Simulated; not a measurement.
HBr: geometry relaxation

System: HBr.
Method: RKS PBE0-D4/def2-TZVP.

Figures and captions count atoms from 1; the log counts them from 0 in places.

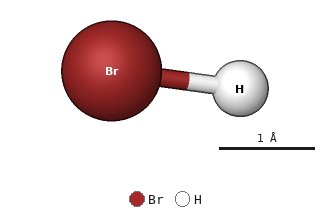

The starting structure (ball-and-stick view, seen at a tilt). Bond lengths as drawn: Br–H 1.43 Å.

**Key numbers**

| quantity | value |
| --- | --- |
| outcome | converged |
| total energy | −70054.5783 eV |
| mean-field energy | −70054.5728 eV |
| dispersion energy | −0.0055 eV |
| SCF solution under orbital rotations | stable |
| largest force (length of the vector) at the end | 0.001 eV/Å |
| dipole moment | 0.95 D |
| hardware | 2 threads of Intel Xeon, 54 GiB of memory available, shared host |
| wall time | 0.85 s (CPU time 1.4 s) |
| peak memory | 0.38 GiB |

**Input**
```yaml
crystal:
  periodic: [false, false, false]
  atoms:
    - {symbol: Br, position_ang: [1.129510, -2.080867, -1.939456]}
    - {symbol: H, position_ang: [0.455715, -1.046707, -1.211891]}
basis:
  gaussian: {orbitals: def2-TZVP}
hamiltonian: {xc: pbe0, dispersion: d4}
relax: {f_tol: 0.005, max_steps: 200}
```

Run as:
```bash
dft run in.yaml --threads 2 --pin off --events-out ev --progress --plain --max-ram 4352MiB
```

**Output**
```
Functional definition: PBE0
  name "PBE0"
  cite "Adamo & Barone, J. Chem. Phys. 110, 6158 (1999) doi:10.1063/1.478522"
  cite "Perdew, Burke & Ernzerhof, Phys. Rev. Lett. 77, 3865 (1996) doi:10.1103/PhysRevLett.77.3865"
  parent pbe
  parameter a = 0.25
  parameter kappa = 0.804
  parameter beta = 0.06672455060314922
  exchange = (1 - a)*pbe_x(kappa = kappa, mu = beta*pi^2/3) + a*exact_x
  correlation = pbe_c(beta = beta)
457 factors; their error is unknown
mean field evaluation 1: about -70054.0271 eV, gradient 6.5e0 eV
mean field evaluation 2: about -70054.0926 eV, gradient 3.6e0 eV
mean field evaluation 4: about -70054.1307 eV, gradient 6.9e-2 eV
mean field evaluation 8: about -70054.5709 eV, gradient 4.6e-3 eV
mean field -70054.57087134 eV, -2574.4579948281 hartree, gradient 2.3e-5 eV, S^2 0.000000; 0 other end points of the search recorded, 0 dependent functions left out
the calculation of the forces begins
reference -70054.57088863 eV, -2574.4579954634 hartree; 18, 18 occupied and 36, 36 virtual orbitals, 457 factors
relax step   1: F+E_penalty+E_count = -70054.57639471 eV  Δ(F+E_penalty+E_count) = +0.000e0 eV  max|allowed force component| = 2.229e-1 eV/Å  Δτ_max = 0.0000 Å  (23 SCF iters, accepted)
these checks for a lower state are left out or cut short: starts, cluster_reference, orbital_swaps, neighbouring_geometries, increment
457 factors; their error is unknown
mean field evaluation 16: about -70054.1321 eV, gradient 4.4e-4 eV
mean field -70054.57272726 eV, -2574.4580630318 hartree, gradient 9.2e-6 eV, S^2 0.000000; 0 other end points of the search recorded, 0 dependent functions left out
the calculation of the forces begins
reference -70054.57274453 eV, -2574.4580636668 hartree; 18, 18 occupied and 36, 36 virtual orbitals, 457 factors
relax step   2: F+E_penalty+E_count = -70054.57824726 eV  Δ(F+E_penalty+E_count) = -1.853e-3 eV  max|allowed force component| = 3.823e-2 eV/Å  Δτ_max = 0.0051 Å  (29 SCF iters, accepted)
these checks for a lower state are left out or cut short: starts, cluster_reference, orbital_swaps, neighbouring_geometries, increment
457 factors; their error is unknown
mean field -70054.57278216 eV, -2574.4580650495 hartree, gradient 9.1e-6 eV, S^2 0.000000; 0 other end points of the search recorded, 0 dependent functions left out
the calculation of the forces begins
reference -70054.57279944 eV, -2574.4580656844 hartree; 18, 18 occupied and 36, 36 virtual orbitals, 457 factors
relax step   3: F+E_penalty+E_count = -70054.57830147 eV  Δ(F+E_penalty+E_count) = -5.422e-5 eV  max|allowed force component| = 3.973e-4 eV/Å  Δτ_max = 0.0010 Å  (29 SCF iters, accepted)
457 factors; their error is unknown
mean field evaluation 32: about -70054.1322 eV, gradient 1.2e-4 eV
```

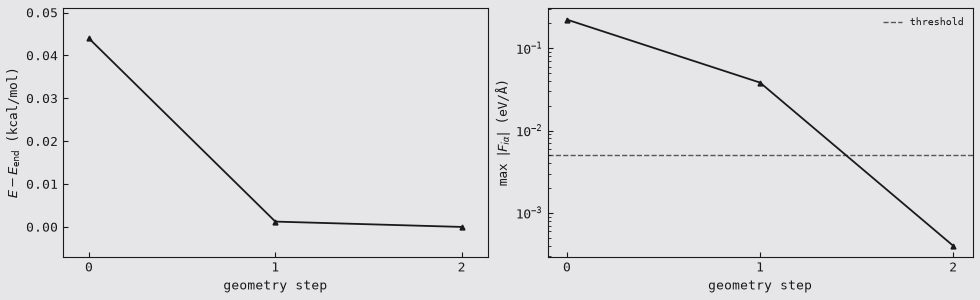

Progress of the relaxation, step by step (the first geometry is step 0 here and step 1 in the log). The largest moves after the best rigid fit, 0.006 Å, are those of Br1 and H2. Largest moves by element: H 0.006 Å, Br 0.006 Å. Among the contacts that change: Br1–H2 1.433 → 1.421 Å. Over 2 geometry steps the energy falls by 0.04 kcal/mol. Largest force component: 0.22 eV/Å at the start, 0.0004 eV/Å at the end. (Atoms are counted from 1 in the order of the input.)

```
mean field -70054.57278216 eV, -2574.4580650495 hartree, gradient 9.1e-6 eV, S^2 0.000000; 1 other end points of the search recorded, 0 dependent functions left out
the calculation of the forces begins
reference -70054.57279944 eV, -2574.4580656844 hartree; 18, 18 occupied and 36, 36 virtual orbitals, 457 factors
Total energy: -70054.57831875 eV, -2574.4582685154 hartree
Atom 0 at     1.126631    -2.076448    -1.936347 Å, force     0.000259    -0.000397    -0.000280 eV/Å
Atom 1 at     0.458594    -1.051126    -1.215000 Å, force    -0.000259     0.000397     0.000280 eV/Å
Dipole moment:    -0.093273     0.143157     0.100716 e Å
```

**Trajectory as extended XYZ (Å, eV, eV/Å), 3 frames, from step=1 to step=3**
```
2
Properties=species:S:1:pos:R:3:forces:R:3 step=1 energy=-70054.57639
Br    1.1295   -2.0809   -1.9395   -0.1452   0.2229   0.1568
H     0.4557   -1.0467   -1.2119    0.1452  -0.2229  -0.1568
2
Properties=species:S:1:pos:R:3:forces:R:3 step=2 energy=-70054.57825
Br    1.1271   -2.0772   -1.9369   -0.0249   0.0382   0.0269
H     0.4581   -1.0504   -1.2145    0.0249  -0.0382  -0.0269
2
Properties=species:S:1:pos:R:3:forces:R:3 step=3 energy=-70054.57830
Br    1.1266   -2.0764   -1.9363    0.0003  -0.0004  -0.0003
H     0.4586   -1.0511   -1.2150   -0.0003   0.0004   0.0003
```

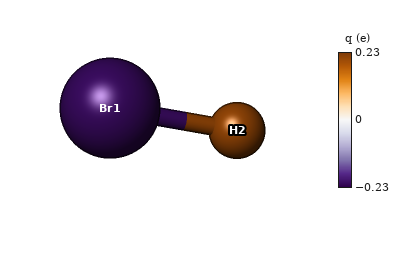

Mulliken charges, as the colour of each atom (ball-and-stick view, seen at a tilt; atoms are numbered from 1 in the order of the input). By element: Br −0.22 and H +0.22 e.
